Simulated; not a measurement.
# Electron bands of MgBr₂

A single layer of MgBr₂ with a hexagonal cell, 3.0 Å from its lowest to its highest nuclei, a = 3.881 Å in the plane. The bands below were computed with PBE (a plane-wave cutoff of 420 eV and 8 × 8 × 1 k-points). Zero is the top of the valence band.

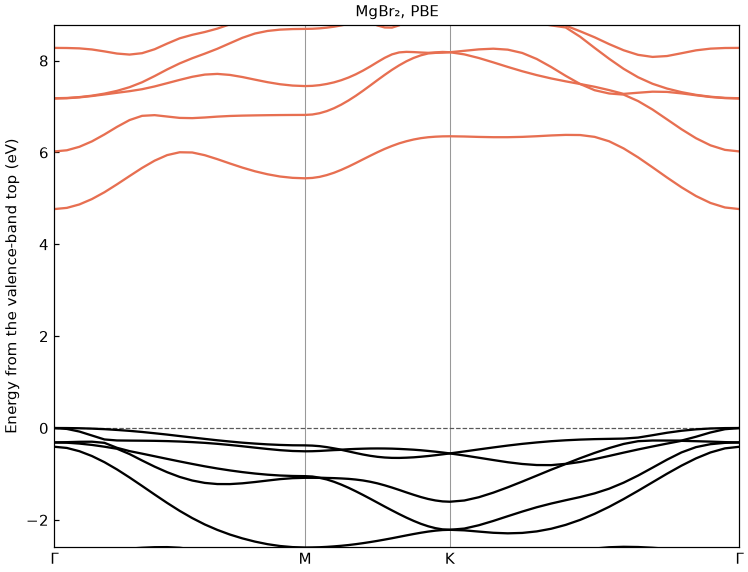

## Exercises

1. Where on the path does the valence band peak?
2. Where is the bottom of the conduction band?
3. Is the gap on this path direct, and how large is it?

## Answers

1. At Γ.
2. At Γ.
3. Direct, 4.77 eV.

PBE as a rule gives too small a gap, so the measured one is probably larger. The run leaves out spin–orbit coupling, which splits some of these bands by up to a few tenths of an eV.

Measured cost: 1.6 s on 4 threads of Intel Xeon Platinum 8559C (Emerald Rapids), shared host (SCF and bands, PBE, MgBr2, 3 atoms, k-mesh 8×8×1, cutoff 420 eV).
